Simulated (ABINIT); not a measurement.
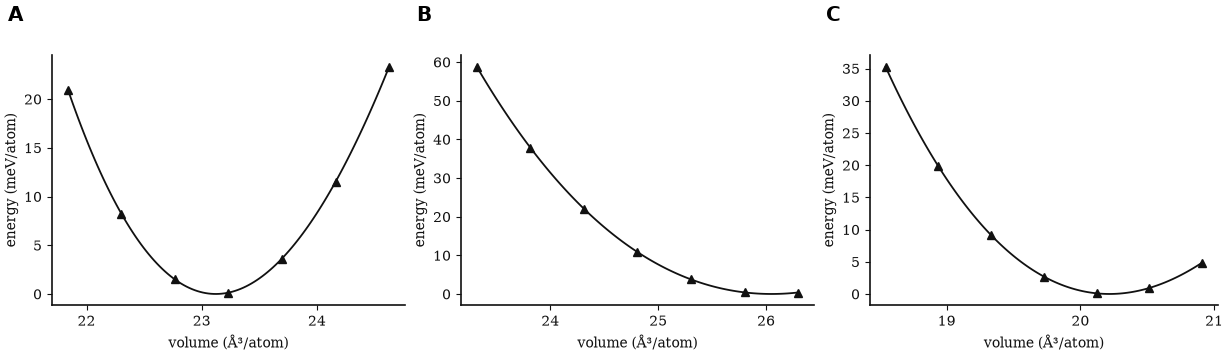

Each panel shows the energy against volume for one of these solids: CdS, F-43m (No. 216); ZnS, F-43m (No. 216); ZrIn, R-3m (No. 166).

Computed with ABINIT 10.8.3: plane-wave DFT, no spin polarisation; energies at scaled volumes of the given cell, shape and fractions fixed, counted from the fit's minimum, third-order Birch-Murnaghan fit. Level: PBE.

**Which panel belongs to which solid?**

A is ZrIn (energy from 0.14 meV/atom to 23.32 meV/atom, V0 23.12 Å³/atom, B0 85.3 GPa); B is CdS (energy from 0.38 meV/atom to 58.79 meV/atom, V0 26.05 Å³/atom, B0 53.6 GPa); C is ZnS (energy from 0.09 meV/atom to 35.28 meV/atom, V0 20.22 Å³/atom, B0 69.7 GPa).

For CdS, limits of the calculation: pressures at fixed basis lie under the slope of the energies.

For ZnS, limits of the calculation: pressures at fixed basis lie under the slope of the energies.

For ZrIn, limits of the calculation: pressures at fixed basis lie under the slope of the energies; shape and atomic fractions are frozen while scaling, which makes layered, chain and framework solids too stiff.

Time and hardware: 3 timed runs behind this (PBE equation of state; inputs of 2 atoms) took 1.7 to 18 min of wall time each, on one thread of Arm Neoverse V1 or Arm Neoverse V2. Launch command: `abinit run.abi > log 2>&1`. The hosts were shared with other jobs.
